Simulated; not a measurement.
Single-point calculation, with input and output: W₁₈S₃₆N (charge −1) (part 1 of 3)

System: W₁₈S₃₆N (defect cell, 55 atoms in the cell, total charge −1).
Method: DFT PBE, scalar-relativistic, plane waves, PAW, spin-polarised.

The structure derives from an entry of the Crystallography Open Database.

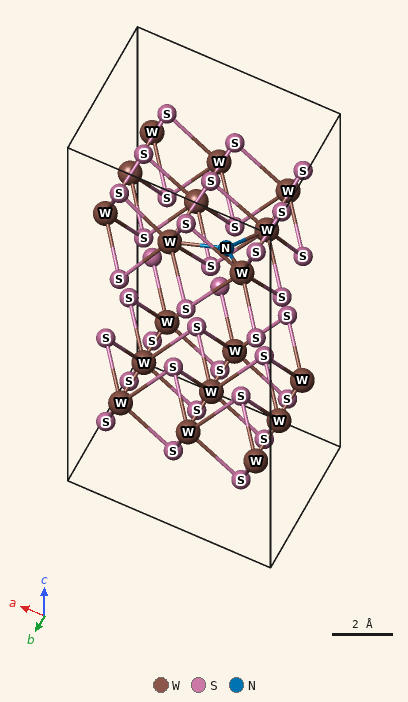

**Figure 1.** The structure as given in the input (ball-and-stick view of the cell of the calculation, seen at an oblique angle). An atom can appear more than once, as a periodic image.

## Input
```yaml
crystal:
  lattice:
    - [9.54, 0.0, 0.0]
    - [-4.77, 8.261882, 0.0]
    - [0.0, 0.0, 12.5]
  atoms:
    - { symbol: W, position: [0.1110198229, 0.2222371986, 0.2515684812] }
    - { symbol: W, position: [0.1109308044, 0.5554777119, 0.2515600293] }
    - { symbol: W, position: [0.111043912, 0.8888260236, 0.2515626772] }
    - { symbol: W, position: [0.4444179899, 0.2222452111, 0.2516870534] }
    - { symbol: W, position: [0.4443815149, 0.5554870629, 0.2515563671] }
    - { symbol: W, position: [0.4443939289, 0.8889397877, 0.2515555388] }
    - { symbol: W, position: [0.7776182865, 0.2222520333, 0.2516959111] }
    - { symbol: W, position: [0.777623929, 0.5554513243, 0.2516887068] }
    - { symbol: W, position: [0.7776323965, 0.8888485464, 0.2515647804] }
    - { symbol: W, position: [0.21948616, 0.1097066862, 0.7516451824] }
    - { symbol: W, position: [0.214562379, 0.4292139812, 0.7516132062] }
    - { symbol: W, position: [0.214764981, 0.7850833997, 0.7514888473] }
    - { symbol: W, position: [0.5578064927, 0.115519368, 0.7518970336] }
    - { symbol: W, position: [0.5578036496, 0.4420830266, 0.7518397872] }
    - { symbol: W, position: [0.5706650176, 0.7853058568, 0.7516414466] }
    - { symbol: W, position: [0.8901711698, 0.1097277547, 0.7516292045] }
    - { symbol: W, position: [0.8843611252, 0.442067513, 0.7518903518] }
    - { symbol: W, position: [0.8901639522, 0.7803900922, 0.7516584904] }
    - { symbol: S, position: [0.1086289945, 0.2173289629, 0.6225989602] }
    - { symbol: S, position: [0.0984675559, 0.5489601583, 0.6236378967], spin: 0.06 }
    - { symbol: S, position: [0.1086475761, 0.8912247541, 0.6226099414] }
    - { symbol: S, position: [0.4435178296, 0.2216625443, 0.6260503169] }
    - { symbol: S, position: [0.4507182814, 0.5492099858, 0.6238072616], spin: 0.06 }
    - { symbol: S, position: [0.4508855105, 0.9013899102, 0.6236520744], spin: 0.06 }
    - { symbol: S, position: [0.7780351278, 0.2218092006, 0.6260398457] }
    - { symbol: S, position: [0.7782265278, 0.5563837094, 0.6260506626] }
    - { symbol: S, position: [0.7825445931, 0.8912493453, 0.6226176618] }
    - { symbol: S, position: [0.2222248326, 0.1111359814, 0.1262504676] }
    - { symbol: S, position: [0.2221422796, 0.444455404, 0.1260905706] }
    - { symbol: S, position: [0.2221542041, 0.7777141815, 0.1260866006] }
    - { symbol: S, position: [0.5555485371, 0.1112970678, 0.1262229978] }
    - { symbol: S, position: [0.555544011, 0.4443268355, 0.1262047729] }
    - { symbol: S, position: [0.55541353, 0.7777241845, 0.1260874335] }
    - { symbol: S, position: [0.8887191666, 0.1111528697, 0.1262519359] }
    - { symbol: S, position: [0.8885755074, 0.4443233922, 0.126225296] }
    - { symbol: S, position: [0.8887350593, 0.7776421918, 0.1262494143] }
    - { symbol: S, position: [0.1085328485, 0.2172319438, 0.8805093313] }
    - { symbol: S, position: [0.0990692901, 0.5492664662, 0.8798749676], spin: 0.06 }
    - { symbol: S, position: [0.1086938205, 0.891193844, 0.880498061] }
    - { symbol: S, position: [0.4435679632, 0.2215745357, 0.8774717787] }
    - { symbol: S, position: [0.4506195872, 0.5492934164, 0.879657431], spin: 0.06 }
    - { symbol: S, position: [0.4505774137, 0.9008144954, 0.8798692765], spin: 0.06 }
    - { symbol: S, position: [0.7781238878, 0.221761192, 0.8774482807] }
    - { symbol: S, position: [0.7783256429, 0.5563049296, 0.8774680642] }
    - { symbol: S, position: [0.7826103869, 0.8913411102, 0.8804947439] }
    - { symbol: S, position: [0.2220995607, 0.1110669445, 0.3769533243] }
    - { symbol: S, position: [0.2221791435, 0.444525867, 0.3769882054] }
    - { symbol: S, position: [0.2221935562, 0.7776827921, 0.3769749023] }
    - { symbol: S, position: [0.555453333, 0.1111276707, 0.3771232205] }
    - { symbol: S, position: [0.5554581462, 0.4444085241, 0.3771263331] }
    - { symbol: S, position: [0.555344546, 0.777692621, 0.3769853161] }
    - { symbol: S, position: [0.8887869078, 0.1110786134, 0.3769654139] }
    - { symbol: S, position: [0.8887399969, 0.4444140752, 0.3771252516] }
    - { symbol: S, position: [0.8888030682, 0.7777724714, 0.3769526255] }
    - { symbol: "N", position: [0.3334063526, 0.6664792648, 0.7514361239], spin: 0.43 }
magnetization:
  spin_polarized: true
total_charge: -1
basis:
  ecutwfc: 420
  fft_grid_basis: typed
kpoints:
  mp_grid: { grid: [3, 3, 1] }
hamiltonian:
  xc: pbe
  pseudopotentials: { kind: paw }
scf:
  occupations: { method: gaussian, width: 0.05 }
output:
  forces: true
  stress: false
  eigenvalues: true
  bader: true
  write_density: true
  volumetric_format: npy
  populations: true
```

Command:
```bash
dft run input.yaml --threads 8 --pin off --max-ram 16384MiB --backend cpu --events-out ev --progress --plain --runs-dir out
```

## Output
```
Engine: dft, aarch64-unknown-linux-gnu
Pseudopotentials: kind: paw
Pseudopotential: W, paw, valence charge 14, recommended cutoff 420 eV (normal), W.paw
Pseudopotential: S, paw, valence charge 6, recommended cutoff 420 eV (normal), S.paw
Pseudopotential: N, paw, valence charge 5, recommended cutoff 420 eV (normal), N.paw
Functional definition: PBE
  parameter kappa = 0.804
  parameter beta = 0.06672455060314922
  exchange = pbe_x(kappa = kappa, mu = beta*pi^2/3)
  correlation = pbe_c(beta = beta)
Crystal: 55 atoms, lattice volume = 985.229 Å³
Basis set: ecut = 420 eV, 19181 PW (Γ), exchange–correlation on 128×128×180 points (8 copies of the dense FFT grid, shifted against one another)
Bands: 293, of which v1, the nominal top of the filled ones, is band 237 counted from 1 (236 counted from 0)
Symmetry: 1 space group operations
Space group: P1 (ITA 1), of the structure as read, at distance tolerance 1.0e-4 Å
Magnetic group: BNS 1.1 (UNI 1), of the structure as read, at distance tolerance 1.0e-4 Å
k-points: 5 of 9 (time reversal used)
Non-local potential: W, projectors of the file, l = 0: 3, l = 1: 2, l = 2: 2, l = 3: 1
Non-local potential: S, projectors of the file, l = 0: 2, l = 1: 2, l = 2: 2
Non-local potential: N, projectors of the file, l = 0: 2, l = 1: 2, l = 2: 1
PAW form: soft (Blöchl's): semilocal exchange-correlation on the pseudo side does not see the compensation charge
PAW one-centre angular grid: W, 590 points (default); XC on 64 Gauss nodes
PAW one-centre angular grid: S, 110 points (default); XC on 64 Gauss nodes
PAW one-centre angular grid: N, 110 points (default); XC on 64 Gauss nodes
Starting moments: Σ|m| = 0.79 μB on 7 of 55 sites
Initial wavefunctions: pseudopotential atomic-orbital guess
Functional: x = pbe(κ = 0.804, μ = 0.2195149727645171), c = pbe(β = 0.06672455060314922)
SCF iter   1: F=—  HF=-219812.880387 eV  |F-HF|=—  |Δ(HF+E_count)|=         —  Δρ=2.50e-2 (↑2.50e-2 ↓2.49e-2)  dr2=3.45e1  dr2_m=7.84e-2  M=0.034 μB ∫|m|=0.118 μB  β_m=0.30  ethr=3.10e-3  ⟨swp⟩=6.0  Hψ=12350  notcnv=0
Mixer restart at iter 1: flushing history
preconditioner: auto → Resta (q_TF=auto, 2.415 Å⁻¹)  ε∞=7.1  [insulator: Δε(μ)=0.064 eV  Ē_g=8.716 eV  σ=0.050 eV  W_gap=0.50  n_scr=236 (ndim 8)  ℏωp=21.5 eV  f_vac=0.004  D(μ)=30.94/eV (n_scr^D=224)  ε∞_Penn≈7.1]
spin=Collinear: Resta preconditioning applied to the charge; magnetization (m = ρ↑ − ρ↓) channel mixes plain (no charge-response kernel on spin).
SCF iter   2: F=—  HF=-219809.876541 eV  |F-HF|=—  |Δ(HF+E_count)|=    3.00e0  Δρ=1.66e-2 (↑1.66e-2 ↓1.66e-2)  dr2=1.07e1  dr2_m=1.44e-1  M=0.953 μB ∫|m|=1.001 μB  β_m=0.47  ethr=3.10e-3  ⟨swp⟩=2.8  Hψ=4480  notcnv=0  defer=490
preconditioner: auto → Kerker (q_TF=auto, 2.415 Å⁻¹)  [metal: Δε(μ)=0.030 eV  Ē_g=8.572 eV  σ=0.050 eV  W_gap=0.32  n_scr=236 (ndim 8)  ℏωp=21.5 eV  f_vac=0.004  D(μ)=34.54/eV (n_scr^D=274)]
spin=Collinear: Kerker preconditioning applied to the charge; magnetization (m = ρ↑ − ρ↓) channel mixes plain (no charge-response kernel on spin).
SCF iter   3: F=—  HF=-219812.191510 eV  |F-HF|=—  |Δ(HF+E_count)|=    2.31e0  Δρ=8.09e-3 (↑6.86e-3 ↓8.09e-3)  dr2=3.96e0  dr2_m=2.42e-2  M=0.548 μB ∫|m|=0.679 μB  β_m=0.65  ethr=2.27e-3  ⟨swp⟩=2.0  Hψ=4650  notcnv=0  defer=490
SCF iter   4: F=—  HF=-219812.907678 eV  |F-HF|=—  |Δ(HF+E_count)|=   7.16e-1  Δρ=5.09e-3 (↑3.19e-3 ↓5.09e-3)  dr2=1.83e0  dr2_m=2.94e-2  M=0.000 μB ∫|m|=0.158 μB  β_m=0.82  ethr=8.35e-4  ⟨swp⟩=2.2  Hψ=4879  notcnv=0  defer=483
SCF iter   5: F=—  HF=-219812.652708 eV  |F-HF|=—  |Δ(HF+E_count)|=   2.55e-1  Δρ=3.50e-3 (↑1.89e-3 ↓3.50e-3)  dr2=5.73e-1  dr2_m=2.54e-2  M=-0.000 μB ∫|m|=0.114 μB  β_m=0.73  ethr=3.87e-4  ⟨swp⟩=3.0  Hψ=4878  notcnv=0  defer=484
SCF iter   6: F=—  HF=-219812.762796 eV  |F-HF|=—  |Δ(HF+E_count)|=   1.10e-1  Δρ=1.67e-3 (↑1.30e-3 ↓1.67e-3)  dr2=1.93e-1  dr2_m=1.34e-2  M=-0.005 μB ∫|m|=0.090 μB  β_m=0.87  ethr=1.21e-4  ⟨swp⟩=2.0  Hψ=5088  notcnv=0  defer=490
SCF iter   7: F=—  HF=-219812.764817 eV  |F-HF|=—  |Δ(HF+E_count)|=   2.02e-3  Δρ=9.00e-4 (↑6.60e-4 ↓9.00e-4)  dr2=1.06e-1  dr2_m=2.76e-3  M=-0.016 μB ∫|m|=0.061 μB  β_m=0.89  ethr=4.06e-5  ⟨swp⟩=2.0  Hψ=4235  notcnv=0  defer=492
SCF iter   8: F=—  HF=-219812.754525 eV  |F-HF|=—  |Δ(HF+E_count)|=   1.03e-2  Δρ=3.50e-4 (↑3.50e-4 ↓3.29e-4)  dr2=3.24e-2  dr2_m=3.68e-5  M=-0.047 μB ∫|m|=0.066 μB  β_m=0.91  ethr=2.24e-5  ⟨swp⟩=2.0  Hψ=4464  notcnv=0  defer=492
SCF iter   9: F=—  HF=-219812.751896 eV  |F-HF|=—  |Δ(HF+E_count)|=   2.63e-3  Δρ=1.93e-4 (↑1.73e-4 ↓1.93e-4)  dr2=1.11e-2  dr2_m=1.48e-5  M=-0.036 μB ∫|m|=0.048 μB  β_m=0.96  ethr=6.84e-6  ⟨swp⟩=2.0  Hψ=3846  notcnv=0  defer=492
SCF iter  10: F=—  HF=-219812.750656 eV  |F-HF|=—  |Δ(HF+E_count)|=   1.24e-3  Δρ=1.92e-4 (↑1.92e-4 ↓1.65e-4)  dr2=2.07e-3  dr2_m=2.06e-4  M=-0.057 μB ∫|m|=0.067 μB  β_m=0.98  ethr=2.34e-6  ⟨swp⟩=2.0  Hψ=3120  notcnv=0  defer=492
SCF iter  11: F=—  HF=-219812.750813 eV  |F-HF|=—  |Δ(HF+E_count)|=   1.57e-4  Δρ=2.19e-4 (↑2.19e-4 ↓1.88e-4)  dr2=7.52e-4  dr2_m=3.15e-4  M=-0.087 μB ∫|m|=0.101 μB  β_m=0.99  ethr=4.38e-7  ⟨swp⟩=2.4  Hψ=4584  notcnv=0  defer=492
SCF iter  12: F=—  HF=-219812.750853 eV  |F-HF|=—  |Δ(HF+E_count)|=   3.98e-5  Δρ=1.34e-4 (↑1.34e-4 ↓6.27e-5)  dr2=3.29e-4  dr2_m=6.36e-5  M=-0.097 μB ∫|m|=0.119 μB  β_m=0.99  ethr=1.59e-7  ⟨swp⟩=3.0  Hψ=4686  notcnv=0  defer=491
SCF iter  13: F=—  HF=-219812.750860 eV  |F-HF|=—  |Δ(HF+E_count)|=   7.26e-6  Δρ=4.13e-5 (↑4.13e-5 ↓3.28e-5)  dr2=9.43e-5  dr2_m=7.38e-6  M=-0.102 μB ∫|m|=0.130 μB  β_m=0.98  ethr=6.94e-8  ⟨swp⟩=2.5  Hψ=4761  notcnv=0  defer=491
SCF iter  14: F=—  HF=-219812.750662 eV  |F-HF|=—  |Δ(HF+E_count)|=   1.98e-4  Δρ=1.91e-5 (↑1.84e-5 ↓1.91e-5)  dr2=3.37e-5  dr2_m=7.72e-8  M=-0.100 μB ∫|m|=0.130 μB  β_m=0.82  ethr=1.99e-8  ⟨swp⟩=2.0  Hψ=4584  notcnv=0  defer=491
SCF iter  15: F=—  HF=-219812.750660 eV  |F-HF|=—  |Δ(HF+E_count)|=   1.71e-6  Δρ=9.80e-6 (↑9.80e-6 ↓4.82e-6)  dr2=4.10e-6  dr2_m=1.67e-7  M=-0.100 μB ∫|m|=0.130 μB  β_m=0.81  ethr=7.11e-9  ⟨swp⟩=2.0  Hψ=3755  notcnv=0  defer=491
SCF iter  16: F=—  HF=-219812.750660 eV  |F-HF|=—  |Δ(HF+E_count)|=   5.60e-7  Δρ=4.27e-6 (↑4.27e-6 ↓2.25e-6)  dr2=7.93e-7  dr2_m=3.82e-8  M=-0.100 μB ∫|m|=0.130 μB  β_m=0.90  ethr=8.66e-10  ⟨swp⟩=2.0  Hψ=4544  notcnv=0  defer=491
SCF iter  17: F=—  HF=-219812.750661 eV  |F-HF|=—  |Δ(HF+E_count)|=   3.34e-8  Δρ=2.07e-6 (↑2.07e-6 ↓1.45e-6)  dr2=3.72e-7  dr2_m=7.88e-9  M=-0.100 μB ∫|m|=0.130 μB  β_m=0.95  ethr=1.67e-10  ⟨swp⟩=2.0  Hψ=4419  notcnv=0  defer=491
SCF iter  18: F=—  HF=-219812.750661 eV  |F-HF|=—  |Δ(HF+E_count)|=   3.35e-8  Δρ=1.88e-6 (↑1.88e-6 ↓9.56e-7)  dr2=2.02e-7  dr2_m=9.98e-9  M=-0.100 μB ∫|m|=0.130 μB  β_m=0.98  ethr=7.86e-11  ⟨swp⟩=2.0  Hψ=4258  notcnv=0  defer=490
SCF iter  19: F=—  HF=-219812.750661 eV  |F-HF|=—  |Δ(HF+E_count)|=   5.33e-9  Δρ=6.24e-7 (↑4.41e-7 ↓6.24e-7)  dr2=4.39e-8  dr2_m=2.09e-10  M=-0.100 μB ∫|m|=0.130 μB  β_m=0.94  ethr=4.26e-11  ⟨swp⟩=2.0  Hψ=4580  notcnv=0  defer=490
SCF iter  20: F=—  HF=-219812.750661 eV  |F-HF|=—  |Δ(HF+E_count)|=   1.14e-9  Δρ=8.04e-7 (↑8.04e-7 ↓2.41e-7)  dr2=1.31e-8  dr2_m=1.50e-9  M=-0.100 μB ∫|m|=0.130 μB  β_m=0.92  ethr=9.26e-12  ⟨swp⟩=8.4  Hψ=13177  notcnv=0
SCF iter  21: F=-219812.750661 eV  HF=-219812.750661 eV  |F-HF|=1.54e-9  |Δ(HF+E_count)|=  1.46e-10  Δρ=2.12e-7 (↑2.12e-7 ↓1.54e-7)  dr2=2.05e-9  dr2_m=1.20e-10  M=-0.100 μB ∫|m|=0.130 μB  ethr=2.76e-12  ⟨swp⟩=2.5  Hψ=5734  notcnv=0
SCF 1 converged in 21 iterations: F = -219812.750661 eV  dr2 = 2.05e-9
  greatest PAW one-centre occupation: 1.000 electrons in one spin orbital (limit 2), on the W atom at site 11 (counted from 0), in its partial waves of l = 0
```

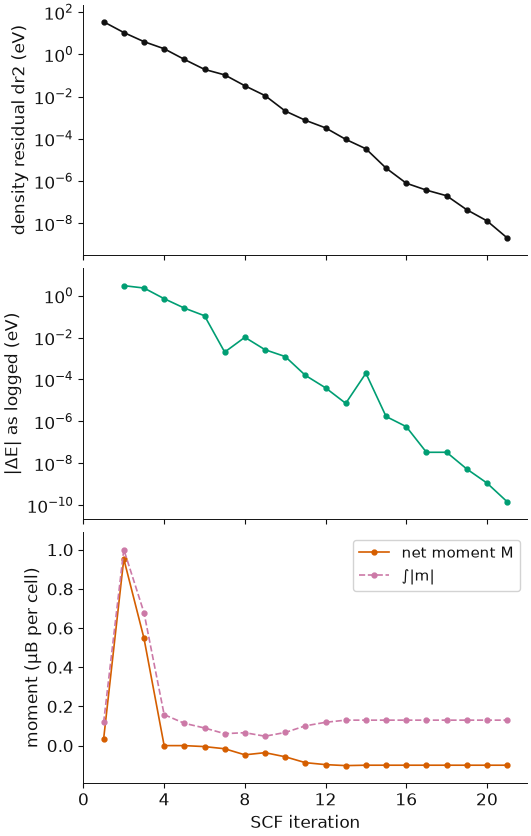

**Figure 2.** Convergence of the self-consistent field: density residual dr2, size of the energy change and magnetic moment against the SCF iteration. The residual falls at every step. The net moment goes from 0.0 to −0.1 μB per cell, with excursions between −0.1 and 1.0 on the way.

```
SCF converged after 21 iterations
Magnetization: -0.0997 μB (236.9501 up, 237.0499 down)
Absolute magnetization: 0.1298 μB (∫|ρ↑−ρ↓|, with the PAW one-centre terms)
Spin contamination: 0.0004 ħ² per cell (⟨S²⟩ above its minimum at these occupations)
Per-site moments (μB) at R_I (Å): [(-2.323005422150294e-5, 0.9957383606492053), (3.3819139361883927e-5, 0.9958198671772928), (-2.2640616073276944e-5, 0.9957479255896283), (-0.00016838152930209843, 0.9956162225523284), (3.374582909188148e-5, 0.9958681914335221), (3.3804473275048665e-5, 0.9958227132550281), (-0.00016752996563275665, 0.9956599337445693), (-0.000168369292883694, 0.995615384661005), (-2.3281193445675663e-5, 0.9957354673356758), (-2.4496738606376757e-6, 0.9979716633719393), (0.0020656954536626563, 0.808607275711936), (0.002077318519078626, 0.8085390065088807), (-0.0007867101832027786, 0.9847929313334491), (-0.0007847558395956625, 0.9839850737003174), (0.002064655512605858, 0.8085848676749929), (-2.4617747175463485e-6, 0.9977283682793117), (-0.0007864093492643753, 0.9847607916161581), (-2.3868578091370916e-6, 0.9979416515538869), (-4.2075540429548395e-5, 0.9818212724398669), (-0.005879815919229415, 0.9847607916161581), (-4.495648315054151e-5, 0.9822862246315517), (-7.915903462563719e-5, 0.9925932576380516), (-0.005916641198166165, 0.9842670746792814), (-0.005884625865043792, 0.9847929313334491), (-7.938353418328289e-5, 0.9923113862053412), (-7.905904673955522e-5, 0.992599160478004), (-4.175359805157484e-5, 0.9818409722594189), (6.5141800080190825e-6, 0.9957479255896283), (-2.6720554737589623e-5, 0.9960647835962121), (-2.6218165514715017e-5, 0.9960688384573996), (-0.0001363731138268561, 0.9956569854539387), (-0.00013725427224380485, 0.9957256195722586), (-2.672558293979881e-5, 0.9960646274104118), (6.608010808065754e-6, 0.9957354673356758), (-0.00013621868834430746, 0.9956569452860803), (6.507271587514463e-6, 0.9957486041432273), (-4.1535427160341896e-5, 0.981652028044167), (-0.005866977967346053, 0.985355811512374), (-4.415712625162116e-5, 0.9825473674581019), (-7.858656945559728e-5, 0.9915439781633327), (-0.005859664454343402, 0.9839850737003174), (-0.005866770269244933, 0.9853046660094658), (-8.011762198180656e-5, 0.9915089261003895), (-7.883166714009059e-5, 0.9915008952945985), (-4.1758394926821215e-5, 0.9814105875317884), (5.16036814080224e-6, 0.9956162225523284), (-2.787733926168331e-5, 0.9958517135625863), (-2.7514292265027766e-5, 0.9958198671772928), (-0.00013602796148119386, 0.9957557435483632), (-0.0001353736951057273, 0.9957931752888937), (-2.790345819582056e-5, 0.9958508553204987), (4.78516461702744e-6, 0.995688269781747), (-0.00013617151626018365, 0.9957565939925719), (5.1447132471354104e-6, 0.995615384661005), (-0.045860447752910365, 0.8085390065088807)]
Free energy (F): -219812.750661 eV
Harris-Foulkes:  -219812.750661 eV  (|F-HF|=1.54e-9)
Internal energy: -219812.739023 eV  (E = F + TS)
E sigma→0 (E₀):  -219812.744842 eV
Entropy (-TS):   -0.011637 eV (-0.212 meV/atom)
Fermi energy:    12.342487 eV
--- Per-component energies (eV) ---
  E_band       = -3483.293642
  E_kinetic    = 12150.500796
  E_local      = -33021.346387  (includes V_loc(G=0)·N_el)
  E_nonlocal   = 1081.745246
  E_hartree    = 13160.606012
  E_xc         = -8391.415634
  E_vxc        = -7563.417088  (∫ρ·V_xc dr)
  E_paw        = -175864.907375  (= ΣΔE_a)
  E_vpaw       = -2451.988489  (= ΣTr[D̂ρ^β])
  E_aug_tail   = -0.000971  (compensation charges beyond the density's cutoff)
  E_ewald      = -28927.920709
  E_smearing   = -0.011637  (= −TS)
  E_closure    = -0.000000  (closes the sum)
  E_deformation_potential = -17.450254  (in the stress; not in F)
  Σ components = -219812.750661   (vs F -219812.750661, Δ=0.00e0)
```

Timing: the run behind this (55 atoms in its input) took 3.8 min (wall time) on 8 threads of Arm Neoverse V2, with a peak memory of 10 GiB. The host was shared with other jobs. The program was a development build.
